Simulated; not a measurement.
# SiPN+ (doublet): from Hartree-Fock to the top rungs, cc-pVDZ

How much of the correlation energy of SiPN+ (doublet) does each wave-function method recover here?

Computed with an electronic-structure code, Gaussian basis. Level: cc-pVDZ, core rule «outside noble gas», up to 11 orbitals frozen.

The runs, in order: UHF; CCSD(T) on ROHF; CCSD(T) on UHF; BCCD(T) on ROHF; CISD; CCSDT(Q) on ROHF; CCSDT(Q) on UHF; CASSCF and MRCISD+Q, 9 electrons in 10 orbitals; CASSCF and NEVPT4(SD), 9 electrons in 10 orbitals; CASSCF and NEVPT2, 9 electrons in 10 orbitals.

25 further runs of the same task are left out: 8 for a known fault of the program, 8 that didn't finish, 9 set aside as unsound or not needed.

### 1 The geometry

The geometry is a PBE0/def2-TZVP stationary point (not a proven minimum) of the parent state, kept for this charge and spin.

3 atoms, charge 1, spin multiplicity 2.

Atoms are counted from 1 here; the program's logs count them from 0.

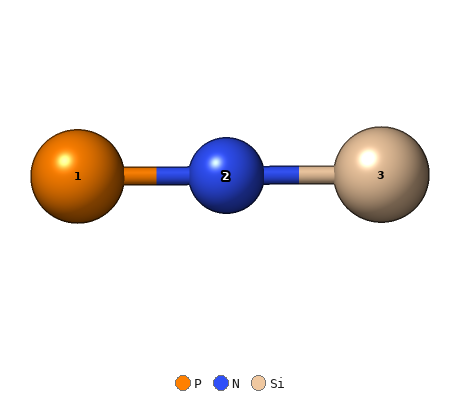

The geometry (phosphorus orange, nitrogen blue, silicon light orange); atoms are numbered from 1 in the order of the file.

In the tables R marks a restricted open-shell determinant and U an unrestricted one; 'valence' is the active space of 9 electrons in 10 orbitals; energies count from the table's Hartree-Fock row.

### 2 UHF

Input file in.yaml:

```yaml
crystal:
  periodic: [false, false, false]
  atoms:
    - {symbol: P, position_ang: [0.000000, 0.000000, 1.588200]}
    - {symbol: N, position_ang: [0.000000, 0.000000, 0.021900]}
    - {symbol: Si, position_ang: [0.000000, 0.000000, -1.610100]}
basis:
  gaussian: {orbitals: cc-pVDZ}
total_charge: 1
magnetization: {spin_polarized: true, initial_magnetization: 1}
hamiltonian: {xc: hf}
output: {orbitals: {seedname: orbitals}}
```

Started as:

```console
$ dft run in.yaml --threads 1 --pin off --events-out ev --progress --plain --max-ram 2393MiB
```

What it wrote:

```text
Functional definition: HF
  name "HF"
  cite "Fock, Z. Phys. 61, 126 (1930) doi:10.1007/BF01340294"
  parent pbe
  exchange = exact_x
  correlation = 0
513 factors; integrals over basis functions are off by at most 9.1e-4 eV
mean field evaluation 1: about -18600.3110 eV, gradient 4.2e1 eV
mean field evaluation 2: about -18600.3174 eV, gradient 4.2e1 eV
mean field evaluation 4: about -18607.9772 eV, gradient 3.0e0 eV
mean field evaluation 8: about -18608.0740 eV, gradient 2.5e-1 eV
mean field evaluation 16: about -18599.6433 eV, gradient 1.3e1 eV
mean field evaluation 32: about -18606.7306 eV, gradient 5.5e0 eV
mean field evaluation 64: about -18608.0590 eV, gradient 8.2e-1 eV
mean field -18608.07853506 eV, -683.8342731549 hartree, gradient 1.0e-5 eV, S^2 0.786170; 1 other end points of the search recorded, 0 dependent functions left out
reference -18608.07853506 eV, -683.8342731549 hartree; 18, 17 occupied and 32, 33 virtual orbitals, 513 factors
Total energy: -18608.07853506 eV, -683.8342731549 hartree
```

Wall time 0.81 s (1 thread of Intel Xeon 6975P-C, shared host).

From the report: ⟨S²⟩ of the determinant 0.786 (pure doublet: 0.75).

### 3 CCSD(T) on ROHF

Changes to in.yaml since step 2:

```diff
@@ -9,4 +9,3 @@
 total_charge: 1
-magnetization: {spin_polarized: true, initial_magnetization: 1}
-hamiltonian: {xc: hf}
-output: {orbitals: {seedname: orbitals}}
+magnetization: {spin_polarized: false, initial_magnetization: 1}
+correlation: {method: ccsd_t, electrons: outside_noble_gas}
```

Launched as before.

What it wrote (excerpt; [...] marks lines left out):

```text
Functional definition: HF
  name "HF"
  cite "Fock, Z. Phys. 61, 126 (1930) doi:10.1007/BF01340294"
  parent pbe
[...]
513 factors; integrals over basis functions are off by at most 9.1e-4 eV
[...]
mean field -18607.92936477 eV, -683.8287912479 hartree, gradient 3.3e-6 eV, S^2 0.750000; 5 other end points of the search recorded, 0 dependent functions left out
[...]
determinant -18607.92936477 eV, -683.8287912479 hartree, with singles and doubles -18617.16423421 eV, -684.1681664400 hartree
determinant -18603.01389133 eV, -683.6481509306 hartree, with singles and doubles -18611.79968905 eV, -683.9710230416 hartree
11 core orbitals not correlated: weight in the atoms' cores, before any rotation towards them, 1.000 or more for the frozen orbitals, at most 0.000 for the correlated occupied ones
reference -18607.92936477 eV, -683.8287912479 hartree; 7, 6 occupied and 32, 33 virtual orbitals, 513 factors
second order -8.40460469 eV of doubles, -0.07520489 eV of singles
cycle   1  -9.23379117 eV  change    1.1e-3 eV  update   2.8e-3
[...]
cycle   8  -9.23573496 eV  change   -7.4e-8 eV  update   4.9e-6
perturbative correction -0.43462002 eV, -0.0159719911 hartree
Total energy: -18617.59971975 eV, -684.1841702386 hartree
```

Run time: 2.6 s. Hardware: 1 thread of Intel Xeon 6975P-C, shared host.

From the report: correlation -9.6704 eV; T1 0.038; largest double amplitude 0.06.

### 4 CCSD(T) on UHF

Changes to in.yaml since step 3:

```diff
@@ -9,3 +9,3 @@
 total_charge: 1
-magnetization: {spin_polarized: false, initial_magnetization: 1}
+magnetization: {spin_polarized: true, initial_magnetization: 1}
 correlation: {method: ccsd_t, electrons: outside_noble_gas}
```

The command is unchanged.

What it wrote (excerpt; [...] marks lines left out):

```text
Functional definition: HF
  name "HF"
  cite "Fock, Z. Phys. 61, 126 (1930) doi:10.1007/BF01340294"
  parent pbe
[...]
513 factors; integrals over basis functions are off by at most 9.1e-4 eV
[...]
mean field -18608.07853506 eV, -683.8342731549 hartree, gradient 2.4e-6 eV, S^2 0.786170; 9 other end points of the search recorded, 0 dependent functions left out
determinant -18608.07853506 eV, -683.8342731549 hartree, with singles and doubles -18617.17097251 eV, -684.1684140679 hartree
determinant -18604.93174783 eV, -683.7186308571 hartree, with singles and doubles -18613.57573333 eV, -684.0362914651 hartree
determinant -18604.72666354 eV, -683.7110941485 hartree, with singles and doubles -18612.77735181 eV, -684.0069514853 hartree
11 core orbitals not correlated: weight in the atoms' cores, before any rotation towards them, 1.000 or more for the frozen orbitals, at most 0.000 for the correlated occupied ones
reference -18608.07853506 eV, -683.8342731549 hartree; 7, 6 occupied and 32, 33 virtual orbitals, 513 factors
second order -8.31777334 eV of doubles, -0.00000000 eV of singles
cycle   1  -9.09156538 eV  change    8.7e-4 eV  update   2.9e-3
[...]
cycle   8  -9.09366426 eV  change    2.6e-6 eV  update   5.7e-6
perturbative correction -0.42569194 eV, -0.0156438903 hartree
Total energy: -18617.59789126 eV, -684.1841030429 hartree
```

Run time: 4.1 s. Hardware: 1 thread of Intel Xeon 6975P-C, shared host.

From the report: ⟨S²⟩ of the determinant 0.786 (pure doublet: 0.75); correlation -9.5194 eV; T1 0.030; largest double amplitude 0.06.

### 5 BCCD(T) on ROHF

Changes to in.yaml since step 4:

```diff
@@ -9,3 +9,3 @@
 total_charge: 1
-magnetization: {spin_polarized: true, initial_magnetization: 1}
-correlation: {method: ccsd_t, electrons: outside_noble_gas}
+magnetization: {spin_polarized: false, initial_magnetization: 1}
+correlation: {method: bccd_t, electrons: outside_noble_gas}
```

The command is unchanged.

What it wrote (excerpt; [...] marks lines left out):

```text
Functional definition: HF
  name "HF"
  cite "Fock, Z. Phys. 61, 126 (1930) doi:10.1007/BF01340294"
  parent pbe
[...]
513 factors; integrals over basis functions are off by at most 9.1e-4 eV
[...]
mean field -18607.92936477 eV, -683.8287912479 hartree, gradient 3.3e-6 eV, S^2 0.750000; 5 other end points of the search recorded, 0 dependent functions left out
[...]
determinant -18607.92936477 eV, -683.8287912479 hartree, with singles and doubles -18617.16423421 eV, -684.1681664400 hartree
determinant -18603.01389133 eV, -683.6481509306 hartree, with singles and doubles -18611.79968905 eV, -683.9710230416 hartree
11 core orbitals not correlated: weight in the atoms' cores, before any rotation towards them, 1.000 or more for the frozen orbitals, at most 0.000 for the correlated occupied ones
reference -18607.92936477 eV, -683.8287912479 hartree; 7, 6 occupied and 32, 33 virtual orbitals, 513 factors
second order -8.40460469 eV of doubles, -0.07520489 eV of singles
cycle   1  -9.19756480 eV  change    3.7e-2 eV  update   2.1e-2
[...]
cycle  11  -9.21010375 eV  change   -7.2e-6 eV  update   9.4e-6
perturbative correction -0.46472151 eV, -0.0170782006 hartree
Total energy: -18617.60419004 eV, -684.1843345185 hartree
```

It took 3 s on 1 thread of Intel Xeon 6975P-C, shared host.

From the report: correlation -9.6748 eV; largest double amplitude 0.06.

### 6 CISD

Changes to in.yaml since step 5:

```diff
@@ -10,2 +10,2 @@
 magnetization: {spin_polarized: false, initial_magnetization: 1}
-correlation: {method: bccd_t, electrons: outside_noble_gas}
+correlation: {active_space: {ras: {orbitals: [6, 1, 32], electrons: 13, max_holes: 2, max_particles: 2}, fixed_orbitals: true}}
```

Same command.

What it wrote:

```text
Functional definition: HF
  name "HF"
  cite "Fock, Z. Phys. 61, 126 (1930) doi:10.1007/BF01340294"
  parent pbe
  exchange = exact_x
  correlation = 0
513 factors; integrals over basis functions are off by at most 9.1e-4 eV
mean field evaluation 1: about -18600.3106 eV, gradient 5.8e1 eV
mean field evaluation 2: about -18600.3169 eV, gradient 5.8e1 eV
mean field evaluation 4: about -18607.7903 eV, gradient 5.4e0 eV
mean field evaluation 8: about -18607.9285 eV, gradient 2.5e-1 eV
mean field evaluation 16: about -18602.9499 eV, gradient 2.8e0 eV
mean field evaluation 32: about -18603.3526 eV, gradient 2.4e0 eV
mean field -18607.92936477 eV, -683.8287912479 hartree, gradient 3.3e-6 eV, S^2 0.750000; 5 other end points of the search recorded, 0 dependent functions left out
reference -18607.92936477 eV, -683.8287912479 hartree; 18, 17 occupied and 32, 33 virtual orbitals, 513 factors
state -18616.11136714 eV, -684.1294742887 hartree
Total energy: -18616.11136714 eV, -684.1294742887 hartree
```

Wall time 3.2 s (1 thread of Intel Xeon 6975P-C, shared host).

From the report: 25,939 determinants.

### 7 CCSDT(Q) on ROHF

Changes to in.yaml since step 6:

```diff
@@ -10,2 +10,2 @@
 magnetization: {spin_polarized: false, initial_magnetization: 1}
-correlation: {active_space: {ras: {orbitals: [6, 1, 32], electrons: 13, max_holes: 2, max_particles: 2}, fixed_orbitals: true}}
+correlation: {method: ccsdt_q, electrons: outside_noble_gas}
```

Same command.

What it wrote (excerpt; [...] marks lines left out):

```text
Functional definition: HF
  name "HF"
  cite "Fock, Z. Phys. 61, 126 (1930) doi:10.1007/BF01340294"
  parent pbe
[...]
932 factors; integrals over basis functions are off by at most 1.8e-7 eV
[...]
mean field -18607.92946576 eV, -683.8287949590 hartree, gradient 3.2e-6 eV, S^2 0.750000; 5 other end points of the search recorded, 0 dependent functions left out
[...]
determinant -18607.92946576 eV, -683.8287949590 hartree, with singles and doubles -18617.16434812 eV, -684.1681706261 hartree
determinant -18603.01399219 eV, -683.6481546373 hartree, with singles and doubles -18611.79981921 eV, -683.9710278250 hartree
11 core orbitals not correlated: weight in the atoms' cores, before any rotation towards them, 1.000 or more for the frozen orbitals, at most 0.000 for the correlated occupied ones
reference -18607.92946576 eV, -683.8287949590 hartree; 7, 6 occupied and 32, 33 virtual orbitals, 932 factors
second order -8.40462496 eV of doubles, -0.07520514 eV of singles
cycle   1  -8.67436104 eV  change   -1.9e-1 eV  update   1.3e-1
[...]
cycle  19  -9.70080157 eV  change   -2.0e-8 eV  update   9.0e-7
perturbative correction -0.04614553 eV, -0.0016958170 hartree
Total energy: -18617.67641286 eV, -684.1869886582 hartree
```

Run time: 25 s. Hardware: 1 thread of Intel Xeon 6975P-C, shared host; peak memory 0.59 GiB.

From the report: correlation -9.7469 eV; T1 0.042; largest double amplitude 0.07.

(Continued in part 2 of 2.)
